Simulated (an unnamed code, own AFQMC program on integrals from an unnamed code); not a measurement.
# PtH2O (singlet): quantum Monte Carlo beside coupled cluster, def2-SVP, part 2 of 2

unnamed code, Gaussian basis, and an in-house AFQMC program on its integrals; all values are calculated; def2-SVP, frozen cores.

### Step 11. Phaseless AFQMC, single-determinant trial on RHF

It reads the integrals that the CCSD(T) run on this determinant wrote.

Run with:

```bash
$ afqmc ham --method phaseless --trial hf --walkers 120 --populations 1 --least-time 40 --time-step 0.005 --steps-per-block 20 --equilibration-blocks 160 --max-blocks 600 --target-error 0.0015300000000000001 --factor-cut 1e-05 --seed 6427 --taylor-order 6
```

What it wrote:

```text
orbitals 51  electrons 9 9  factors 427 of 558
reference energy -194.32526304 Eh
CCSD correlation -0.45548199 Eh in 18 cycles, weight of the determinant in the CISD state 0.8513
energy of the start -194.325263 Eh
 block  time / (1/Eh)  mean weight  energy / Eh
     1     0.100  1.0006  -194.457005
     2     0.200  1.0027  -194.569700
     3     0.300  1.0030  -194.613152
     4     0.400  1.0046  -194.643606
     5     0.500  1.0025  -194.666093
     6     0.600  1.0022  -194.693937
     7     0.700  1.0002  -194.754079
     8     0.800  1.0043  -194.750939
     9     0.900  1.0024  -194.765393
    10     1.000  0.9974  -194.752627
    20     2.000  1.0045  -194.790394
    39     3.900  1.0007  -194.751210
    58     5.800  1.0014  -194.770078
    77     7.700  0.9999  -194.830158
    96     9.600  0.9991  -194.865796
   115    11.500  0.9972  -194.800809
   134    13.400  1.0033  -194.870486
   153    15.300  0.9990  -194.784521
   172    17.200  0.9966  -194.729598
   191    19.100  1.0015  -194.787135
   210    21.000  0.9988  -194.813377
   229    22.900  0.9998  -194.744645
   248    24.800  0.9985  -194.885610
   267    26.700  1.0017  -194.806446
   286    28.600  0.9971  -194.733851
   305    30.500  1.0000  -194.842392
   324    32.400  0.9985  -194.790370
   343    34.300  1.0017  -194.805904
   362    36.200  1.0019  -194.774891
   381    38.100  0.9991  -194.767169
   400    40.000  0.9999  -194.828911
   419    41.900  1.0011  -194.751242
   438    43.800  0.9996  -194.817986
   457    45.700  0.9970  -194.798348
   476    47.600  0.9987  -194.790362
   495    49.500  0.9989  -194.781129
   514    51.400  1.0019  -194.810372
   533    53.300  0.9999  -194.771460
   552    55.200  0.9997  -194.852394
   571    57.100  0.9989  -194.922411
   590    59.000  1.0000  -194.797301
   609    60.900  1.0013  -194.828273
   628    62.800  1.0005  -194.759951
   647    64.700  1.0020  -194.864832
   666    66.600  0.9979  -194.759009
   685    68.500  0.9983  -194.774835
   704    70.400  0.9954  -194.809923
   723    72.300  1.0004  -194.812518
   742    74.200  0.9992  -194.776123
blocks merged  error / Eh  count
     1  0.001554  600
     2  0.002011  300
     4  0.002559  150
     8  0.003210  75
    16  0.003929  37
    32  0.003512  18
    64  0.003555  9
energy -194.799940 +/- 0.003929 Eh
```

Energy -5300.7764 ± 0.1069 eV. Caveats: constraint bias not in the error; error above the target.

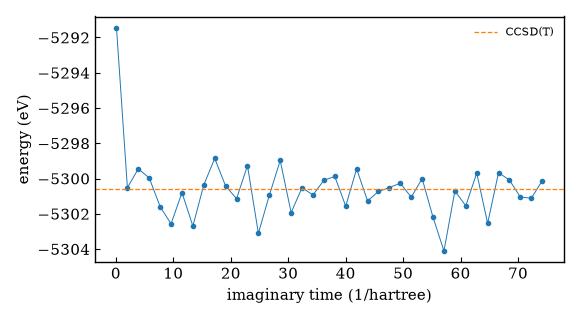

Block energies along the walk.

### Step 12. UHF

Input file in.yaml:

```yaml
crystal:
  periodic: [false, false, false]
  atoms:
    - {symbol: Pt, position_ang: [0.004818, 0.000000, 0.174084]}
    - {symbol: O, position_ang: [-0.110390, 0.000000, -1.857469]}
    - {symbol: H, position_ang: [0.409891, -0.777259, -2.104556]}
    - {symbol: H, position_ang: [0.409892, 0.777259, -2.104556]}
basis:
  gaussian: {orbitals: def2-SVP}
magnetization: {spin_polarized: true, initial_magnetization: 0}
hamiltonian: {xc: hf}
output: {orbitals: {seedname: orbitals}}
```

Run with:

```bash
$ dft run in.yaml --threads 1 --pin off --events-out ev --progress --plain --max-ram 1843MiB
```

What it wrote:

```text
Functional definition: HF
  name "HF"
  cite "Fock, Z. Phys. 61, 126 (1930) doi:10.1007/BF01340294"
  parent pbe
  exchange = exact_x
  correlation = 0
558 factors; integrals over basis functions are off by at most 8.3e-4 eV
mean field evaluation 1: about -5283.7492 eV, gradient 2.7e1 eV
mean field evaluation 2: about -5283.8601 eV, gradient 2.7e1 eV
mean field evaluation 4: about -5287.7842 eV, gradient 2.3e0 eV
mean field evaluation 8: about -5287.8586 eV, gradient 1.4e-1 eV
mean field evaluation 16: about -5287.9537 eV, gradient 7.8e-1 eV
mean field evaluation 32: about -5288.1244 eV, gradient 2.6e-5 eV
mean field evaluation 64: about -5287.6825 eV, gradient 2.9e-1 eV
mean field evaluation 96: about -5288.1046 eV, gradient 3.0e-1 eV
mean field evaluation 128: about -5286.9315 eV, gradient 3.3e0 eV
mean field evaluation 160: about -5287.3061 eV, gradient 8.3e-1 eV
mean field evaluation 192: about -5287.9245 eV, gradient 6.6e-1 eV
mean field evaluation 224: about -5287.3191 eV, gradient 4.8e-1 eV
mean field evaluation 256: about -5286.2431 eV, gradient 1.1e1 eV
mean field evaluation 288: about -5287.6358 eV, gradient 1.9e-1 eV
mean field evaluation 320: about -5285.2307 eV, gradient 1.2e1 eV
mean field evaluation 352: about -5283.0383 eV, gradient 1.6e1 eV
mean field evaluation 384: about -5287.1632 eV, gradient 2.7e0 eV
mean field evaluation 416: about -5285.1713 eV, gradient 1.7e0 eV
mean field evaluation 448: about -5287.8598 eV, gradient 2.7e-3 eV
mean field evaluation 480: about -5283.1855 eV, gradient 9.2e0 eV
mean field evaluation 512: about -5287.2628 eV, gradient 7.4e0 eV
mean field evaluation 544: about -5287.6060 eV, gradient 7.0e0 eV
mean field -5288.12437817 eV, -194.3349864782 hartree, gradient 2.1e-5 eV, S^2 0.669493; 11 other end points of the search recorded, 0 dependent functions left out
reference -5288.12437817 eV, -194.3349864782 hartree; 14, 14 occupied and 42, 42 virtual orbitals, 558 factors
Total energy: -5288.12437817 eV, -194.3349864782 hartree
```

It took 4.3 s on 1 thread of Arm Neoverse V1, shared host; peak memory 0.39 GiB.

From the report: ⟨S²⟩ of the determinant 0.669 (pure singlet: 0.00). The determinant is far from a pure spin state, so its energy mixes those of several spin states (harmless only where they are near-degenerate, as at dissociation).

### Step 13. CCSD(T) on UHF

Edit in.yaml of step 12 so:

```diff
@@ -10,3 +10,2 @@
 magnetization: {spin_polarized: true, initial_magnetization: 0}
-hamiltonian: {xc: hf}
-output: {orbitals: {seedname: orbitals}}
+correlation: {method: ccsd_t, electrons: outside_noble_gas, hamiltonian_folder: ham}
```

The command is unchanged.

What it wrote:

```text
Functional definition: HF
  name "HF"
  cite "Fock, Z. Phys. 61, 126 (1930) doi:10.1007/BF01340294"
  parent pbe
  exchange = exact_x
  correlation = 0
558 factors; integrals over basis functions are off by at most 8.3e-4 eV
mean field evaluation 1: about -5283.7492 eV, gradient 2.7e1 eV
mean field evaluation 2: about -5283.8601 eV, gradient 2.7e1 eV
mean field evaluation 4: about -5287.7842 eV, gradient 2.3e0 eV
mean field evaluation 8: about -5287.8586 eV, gradient 1.4e-1 eV
mean field evaluation 16: about -5287.9536 eV, gradient 7.8e-1 eV
mean field evaluation 32: about -5288.1244 eV, gradient 1.5e-5 eV
mean field evaluation 64: about -5279.0932 eV, gradient 5.4e0 eV
mean field evaluation 96: about -5287.8598 eV, gradient 6.9e-5 eV
mean field evaluation 128: about -5287.6237 eV, gradient 3.3e-1 eV
mean field evaluation 160: about -5287.2133 eV, gradient 1.8e-2 eV
mean field evaluation 192: about -5282.9063 eV, gradient 1.6e1 eV
mean field evaluation 224: about -5287.0257 eV, gradient 2.8e0 eV
mean field evaluation 256: about -5287.6888 eV, gradient 3.2e-1 eV
mean field evaluation 288: about -5285.0794 eV, gradient 1.9e0 eV
mean field evaluation 320: about -5282.9108 eV, gradient 1.6e1 eV
mean field evaluation 352: about -5287.6392 eV, gradient 3.2e-2 eV
mean field evaluation 384: about -5287.6486 eV, gradient 2.0e-1 eV
mean field evaluation 416: about -5287.6334 eV, gradient 6.4e-3 eV
mean field evaluation 448: about -5287.3359 eV, gradient 3.7e-2 eV
mean field evaluation 480: about -5287.2133 eV, gradient 1.3e-4 eV
mean field evaluation 512: about -5287.1219 eV, gradient 2.3e0 eV
mean field evaluation 544: about -5286.9813 eV, gradient 2.2e0 eV
mean field evaluation 576: about -5287.3196 eV, gradient 5.1e-1 eV
mean field evaluation 608: about -5287.6387 eV, gradient 3.6e-2 eV
mean field evaluation 640: about -5287.6513 eV, gradient 2.0e-1 eV
mean field evaluation 672: about -5287.6333 eV, gradient 3.2e-2 eV
mean field evaluation 704: about -5287.6385 eV, gradient 4.6e-2 eV
mean field evaluation 736: about -5287.6465 eV, gradient 2.0e-1 eV
mean field evaluation 768: about -5280.8727 eV, gradient 1.7e1 eV
mean field evaluation 800: about -5287.3415 eV, gradient 1.0e-1 eV
mean field evaluation 832: about -5288.1154 eV, gradient 4.0e-1 eV
mean field evaluation 864: about -5286.4639 eV, gradient 3.4e0 eV
mean field evaluation 896: about -5284.8515 eV, gradient 2.3e-2 eV
mean field evaluation 928: about -5284.7854 eV, gradient 4.0e-3 eV
mean field evaluation 960: about -5285.4302 eV, gradient 2.5e0 eV
mean field evaluation 992: about -5284.9222 eV, gradient 2.0e1 eV
mean field evaluation 1024: about -5287.6334 eV, gradient 2.1e-2 eV
mean field evaluation 1056: about -5287.6385 eV, gradient 4.2e-2 eV
mean field evaluation 1088: about -5287.6464 eV, gradient 2.0e-1 eV
mean field evaluation 1120: about -5280.1872 eV, gradient 2.3e1 eV
mean field evaluation 1152: about -5282.4602 eV, gradient 1.7e1 eV
mean field -5288.12437817 eV, -194.3349864782 hartree, gradient 2.3e-6 eV, S^2 0.669493; 22 other end points of the search recorded, 0 dependent functions left out
determinant -5288.12437817 eV, -194.3349864782 hartree, with singles and doubles -5300.16831290 eV, -194.7775929161 hartree
determinant -5287.63345868 eV, -194.3169455198 hartree, with singles and doubles -5299.27094118 eV, -194.7446151134 hartree
determinant -5287.33472656 eV, -194.3059673169 hartree, with singles and doubles -5299.03363219 eV, -194.7358941690 hartree
determinant -5287.21328368 eV, -194.3015043734 hartree, with singles and doubles -5298.87727643 eV, -194.7301482007 hartree
determinant -5284.85184961 eV, -194.2147232719 hartree, with singles and doubles -5295.88394570 eV, -194.6201453255 hartree
determinant -5284.78542549 eV, -194.2122822306 hartree, with singles and doubles -5295.82568092 eV, -194.6180041343 hartree
determinant -5287.85978982 eV, -194.3252630359 hartree, with singles and doubles -5300.25178276 eV, -194.7806603768 hartree
5 core orbitals not correlated: weight in the atoms' cores, before any rotation towards them, 0.999 or more for the frozen orbitals, at most 0.000 for the correlated occupied ones
reference -5288.12437817 eV, -194.3349864782 hartree; 9, 9 occupied and 42, 42 virtual orbitals, 558 factors
second order -11.86243632 eV of doubles, -0.00000000 eV of singles
cycle   1  -12.05202825 eV  change   -8.1e-3 eV  update   1.1e-2
cycle   2  -12.05782262 eV  change   -5.8e-3 eV  update   9.9e-3
cycle   3  -12.06766493 eV  change   -9.8e-3 eV  update   8.3e-3
cycle   4  -12.07846762 eV  change   -1.1e-2 eV  update   6.2e-3
cycle   5  -12.09881538 eV  change   -2.0e-2 eV  update   3.8e-3
cycle   6  -12.10567566 eV  change   -6.9e-3 eV  update   1.8e-3
cycle   7  -12.10618009 eV  change   -5.0e-4 eV  update   7.5e-4
cycle   8  -12.10565339 eV  change    5.3e-4 eV  update   3.2e-4
cycle   9  -12.10557706 eV  change    7.6e-5 eV  update   1.9e-4
cycle  10  -12.10573126 eV  change   -1.5e-4 eV  update   1.5e-4
cycle  11  -12.10572855 eV  change    2.7e-6 eV  update   1.1e-4
cycle  12  -12.10568182 eV  change    4.7e-5 eV  update   8.7e-5
cycle  13  -12.10568826 eV  change   -6.4e-6 eV  update   5.0e-5
cycle  14  -12.10570714 eV  change   -1.9e-5 eV  update   2.4e-5
cycle  15  -12.10572073 eV  change   -1.4e-5 eV  update   1.5e-5
perturbative correction -0.29129977 eV, -0.0107050690 hartree
Total energy: -5300.52139867 eV, -194.7905685787 hartree
```

Wall time 26 s (1 thread of Arm Neoverse V1, shared host); peak memory 0.39 GiB.

From the report: ⟨S²⟩ of the determinant 0.669 (pure singlet: 0.00); correlation -12.3970 eV; T1 0.072; largest double amplitude 0.07. The determinant is far from a pure spin state, so its energy mixes those of several spin states (harmless only where they are near-degenerate, as at dissociation).

This run also writes the integrals to the folder ham.

### Step 14. Phaseless AFQMC, CISD trial on UHF

It reads the integrals that the CCSD(T) run on this determinant wrote.

Run with:

```bash
$ afqmc ham --method phaseless --trial cisd --walkers 60 --populations 1 --least-time 40 --time-step 0.005 --steps-per-block 50 --equilibration-blocks 40 --max-blocks 300 --target-error 0.00051 --factor-cut 1e-05 --start spin_pure --seed 2603 --release-times 0.24,0.6,1.2,1.8,2.6 --release-step 0.04 --release-every 4 --taylor-order 6
```

What it wrote:

```text
orbitals 51  electrons 9 9  factors 427 of 558
reference energy -194.33498648 Eh
CCSD correlation -0.44487614 Eh in 23 cycles, weight of the determinant in the CISD state 0.7222
energy of the start -194.679598 Eh
 block  time / (1/Eh)  mean weight  energy / Eh
     1     0.250  0.9992  -194.746091
     2     0.500  1.0018  -194.761363
     3     0.750  0.9992  -194.764928
     4     1.000  0.9984  -194.778895
     5     1.250  1.0012  -194.781191
     6     1.500  0.9969  -194.772943
     7     1.750  1.0001  -194.772163
     8     2.000  1.0002  -194.783988
     9     2.250  0.9970  -194.785985
    10     2.500  1.0006  -194.796885
    17     4.250  0.9982  -194.803798
    25     6.250  0.9978  -194.795245
    33     8.250  0.9994  -194.779398
    41    10.250  0.9952  -194.799532
    49    12.250  1.0013  -194.805217
    57    14.250  1.0033  -194.829656
    65    16.250  1.0019  -194.794350
    73    18.250  1.0007  -194.798038
    81    20.250  0.9992  -194.795234
    89    22.250  0.9980  -194.818067
    97    24.250  1.0016  -194.793866
   105    26.250  1.0012  -194.778291
   113    28.250  1.0011  -194.778400
   121    30.250  0.9992  -194.793005
   129    32.250  1.0014  -194.799093
   137    34.250  0.9970  -194.795403
   145    36.250  1.0034  -194.776747
   153    38.250  1.0035  -194.780720
   161    40.250  0.9928  -194.781206
   169    42.250  0.9994  -194.834546
   177    44.250  0.9975  -194.772267
   185    46.250  1.0007  -194.809226
   193    48.250  0.9975  -194.788831
   201    50.250  1.0019  -194.794039
   209    52.250  0.9999  -194.789353
   217    54.250  0.9986  -194.819325
   225    56.250  0.9986  -194.782444
   233    58.250  0.9999  -194.812005
   241    60.250  1.0033  -194.791141
   249    62.250  1.0001  -194.808533
   257    64.250  1.0021  -194.797792
   265    66.250  1.0004  -194.813090
   273    68.250  1.0032  -194.811093
   281    70.250  1.0031  -194.785994
   289    72.250  0.9949  -194.771814
   297    74.250  0.9991  -194.795015
   305    76.250  1.0030  -194.796381
   313    78.250  0.9981  -194.766991
   321    80.250  0.9987  -194.806181
   329    82.250  0.9978  -194.779658
   337    84.250  0.9973  -194.784198
blocks merged  error / Eh  count
     1  0.000817  300
     2  0.000971  150
     4  0.001084  75
     8  0.001096  37
    16  0.001282  18
    32  0.001377  9
released: time / (1/Eh)  energy / Eh  error  mean overlap
  0.24  -194.793726  0.001447  1.0025
  0.60  -194.792932  0.001696  1.0031
  1.20  -194.789593  0.002821  1.0000
  1.80  -194.793519  0.002648  1.0102
  2.60  -194.789269  0.004578  1.0262
energy -194.793616 +/- 0.001282 Eh
```

Hardware: 1 thread of Arm Neoverse V1, shared host.

Energy -5300.6043 ± 0.0349 eV. Caveats: constraint bias not in the error; error above the target.

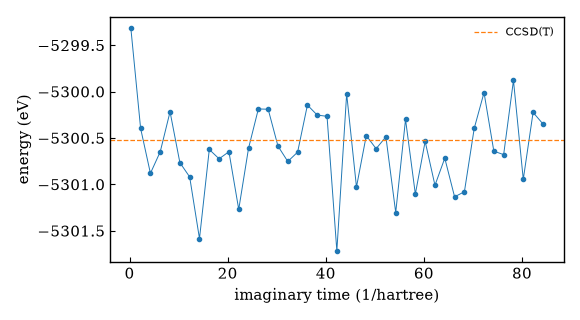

Block energies along the walk.

### Step 15. Phaseless AFQMC, single-determinant trial on UHF

It reads the integrals that the CCSD(T) run on this determinant wrote.

Run with:

```bash
$ afqmc ham --method phaseless --trial hf --walkers 120 --populations 1 --least-time 40 --time-step 0.005 --steps-per-block 20 --equilibration-blocks 160 --max-blocks 600 --target-error 0.0015300000000000001 --factor-cut 1e-05 --start spin_pure --seed 6427 --taylor-order 6
```

What it wrote:

```text
orbitals 51  electrons 9 9  factors 427 of 558
reference energy -194.33498648 Eh
CCSD correlation -0.44487614 Eh in 23 cycles, weight of the determinant in the CISD state 0.7222
energy of the start -194.337339 Eh
 block  time / (1/Eh)  mean weight  energy / Eh
     1     0.100  1.0008  -194.471152
     2     0.200  1.0028  -194.583099
     3     0.300  1.0028  -194.628072
     4     0.400  1.0043  -194.655578
     5     0.500  1.0023  -194.677760
     6     0.600  1.0023  -194.699132
     7     0.700  0.9996  -194.745560
     8     0.800  1.0040  -194.737614
     9     0.900  1.0020  -194.750092
    10     1.000  0.9976  -194.745971
    20     2.000  1.0041  -194.767349
    39     3.900  1.0005  -194.750142
    58     5.800  1.0019  -194.774914
    77     7.700  0.9996  -194.807719
    96     9.600  0.9986  -194.821417
   115    11.500  0.9981  -194.739332
   134    13.400  1.0026  -194.839903
   153    15.300  1.0010  -194.802225
   172    17.200  0.9962  -194.755252
   191    19.100  1.0015  -194.755792
   210    21.000  0.9979  -194.805650
   229    22.900  0.9999  -194.754808
   248    24.800  0.9987  -194.833293
   267    26.700  1.0018  -194.771941
   286    28.600  0.9967  -194.752859
   305    30.500  1.0004  -194.843699
   324    32.400  0.9989  -194.785109
   343    34.300  1.0020  -194.800997
   362    36.200  1.0020  -194.835756
   381    38.100  0.9987  -194.740214
   400    40.000  1.0003  -194.820747
   419    41.900  1.0013  -194.767426
   438    43.800  1.0010  -194.776412
   457    45.700  0.9975  -194.765185
   476    47.600  0.9965  -194.786060
   495    49.500  0.9904  -194.742359
   514    51.400  1.0017  -194.808101
   533    53.300  0.9988  -194.771246
   552    55.200  1.0006  -194.784616
   571    57.100  0.9968  -194.805051
   590    59.000  0.9994  -194.790475
   609    60.900  1.0012  -194.802811
   628    62.800  1.0009  -194.754321
   647    64.700  1.0016  -194.800087
   666    66.600  0.9986  -194.745985
   685    68.500  0.9989  -194.774288
   704    70.400  0.9960  -194.815699
   723    72.300  0.9995  -194.788597
   742    74.200  0.9990  -194.790840
blocks merged  error / Eh  count
     1  0.001246  600
     2  0.001625  300
     4  0.002021  150
     8  0.002381  75
    16  0.002698  37
    32  0.002751  18
    64  0.003233  9
energy -194.792370 +/- 0.002751 Eh
```

Energy -5300.5704 ± 0.0749 eV. Caveats: constraint bias not in the error; error above the target.

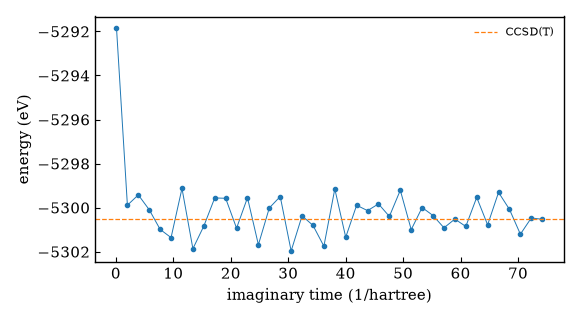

Block energies along the walk.

### Step 16. Free-projection AFQMC, CISD trial on UHF

It reads the integrals that the CCSD(T) run on this determinant wrote.

Run with:

```bash
$ afqmc ham --method free --trial cisd --walkers 60 --time-step 0.03 --max-blocks 80 --target-error 0.00051 --factor-cut 1e-05 --seed 7109 --times 0,0.21,0.42,0.81,1.2,1.8,2.4,3 --taylor-order 8
```

What it wrote:

```text
orbitals 51  electrons 9 9  factors 427 of 558
reference energy -194.33498648 Eh
CCSD correlation -0.44487614 Eh in 23 cycles, weight of the determinant in the CISD state 0.7222
repeat  energy at the last time / Eh  error
    10  -194.787155  0.006781
    20  -194.789394  0.006147
    30  -194.791081  0.004567
    40  -194.791792  0.004116
    50  -194.788684  0.003930
    60  -194.788134  0.003344
    70  -194.787591  0.002997
    80  -194.787414  0.002674
time / (1/Eh)  energy / Eh  error  mean overlap
  0.00  -194.780632  0.000906  1.3864
  0.21  -194.785569  0.000796  1.3943
  0.42  -194.788415  0.000932  1.3992
  0.81  -194.791081  0.001103  1.3886
  1.20  -194.793125  0.001285  1.3832
  1.80  -194.795894  0.001629  1.3397
  2.40  -194.794751  0.001964  1.3386
  3.00  -194.787414  0.002674  1.4071
energy -194.787414 +/- 0.002674 Eh
```

Energy -5300.4356 ± 0.0728 eV. The run doesn't count as converged. Caveats: remainder of the start not in the error; start not forgotten; start is not spin pure; error above the target.

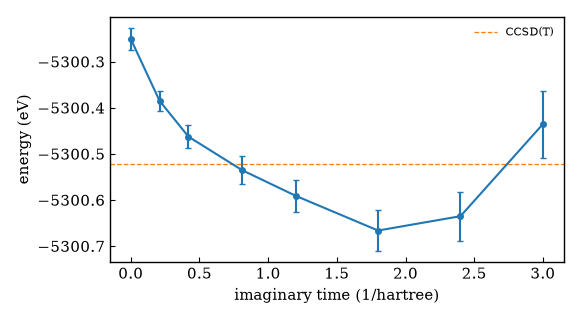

Energy against projection time, with error bars.

### Step 17. All levels side by side

On the RHF determinant, counted from CCSD(T) (a yardstick, not exact):

```tsv
level	energy (eV)	from CCSD(T) (meV)	statistical error (meV)
HF	-5287.8598	+12721.5	
MP2	-5300.3689	+212.3	
CCSD	-5300.2541	+327.2	
CCSD(T)	-5300.5813	0.0	
Phaseless AFQMC, single-determinant trial, step 0.005, 120 walkers	-5300.7764	-195.1	106.9
```

On the UHF determinant, counted from CCSD(T) (a yardstick, not exact):

```tsv
level	energy (eV)	from CCSD(T) (meV)	statistical error (meV)
HF	-5288.1244	+12397.0	
MP2	-5299.9868	+534.6	
CCSD	-5300.2301	+291.3	
CCSD(T)	-5300.5214	0.0	
Phaseless AFQMC, CISD trial, step 0.005, 60 walkers	-5300.6043	-82.9	34.9
Phaseless AFQMC, single-determinant trial, step 0.005, 120 walkers	-5300.5704	-49.0	74.9
```

The functionals' totals stand on their own zeros and serve differences with other points: PBE -5322.747 eV; r2SCAN -5323.938 eV; PBE0 -5321.253 eV; B3LYP -5324.999 eV; wB97M-V -5320.413 eV; B2PLYP -5315.194 eV.

### Step 18. What came out

The summary covers parts 1 to 2.

| quantity | value |
| --- | --- |
| Phaseless AFQMC, single-determinant trial on RHF from CCSD(T) | -195.1 ± 106.9 meV |
| Phaseless AFQMC, CISD trial on UHF from CCSD(T) | -82.9 ± 34.9 meV |
| Phaseless AFQMC, single-determinant trial on UHF from CCSD(T) | -49.0 ± 74.9 meV |

**Reading.** On UHF the phaseless walk with the CISD trial lies -82.9 meV from CCSD(T), within three error bars. Error bars are statistical and leave out the constraint, the time step and what remains of the start. Pt carries a core potential, and spin-orbit coupling is left out.
